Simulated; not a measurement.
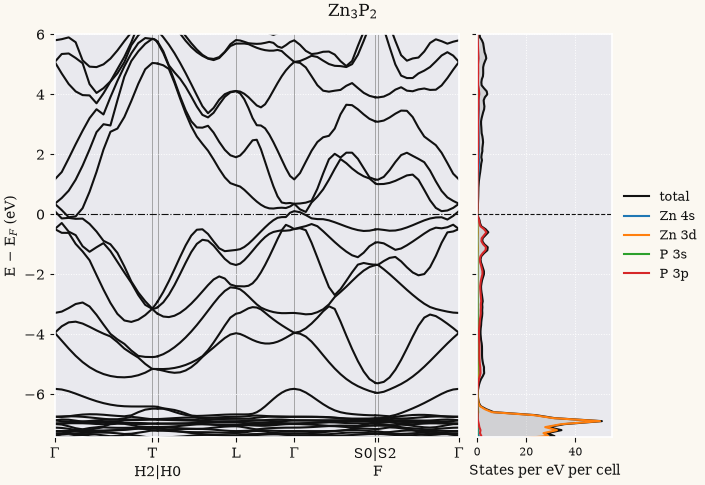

Describe the figure.

Band structure and density of states of Zn₃P₂, space group R32, 5 atoms in the cell. DFT PBE, scalar-relativistic, plane waves, PAW, no spin polarisation, 12×12×12 k mesh, 420 eV cutoff. Energies are counted from the Fermi level. The partial curves are projected on Löwdin-orthogonalised atomic shells; they sum to less than the total at higher energies, where shells without a projector contribute.

A metal: 2 bands cross the Fermi level along this path. The last band that the electron count would fill rises to 0.10 eV above the Fermi level at Γ, leaving holes there, and the next band dips to 0.10 eV below it between Γ and T, holding electrons: an overlap of 0.21 eV, small enough to call it a semimetal. Bands cross the Fermi level on Γ–T, L–Γ, Γ–S0 and F–Γ, and not on T–H2, H0–L and S2–F. At Γ the nearest levels lie 0.49 eV below and 0.10 eV above the Fermi level.

The structure is an invented one, so it need not be a known or stable phase.

Cost: the PBE single point behind this (5 atoms in its input) took 3.5 min of wall time on one thread of Intel Xeon Platinum 8259CL (Skylake/Cascade Lake), with a peak memory of 0.95 GiB. The host was shared with other jobs. The program was a development build.
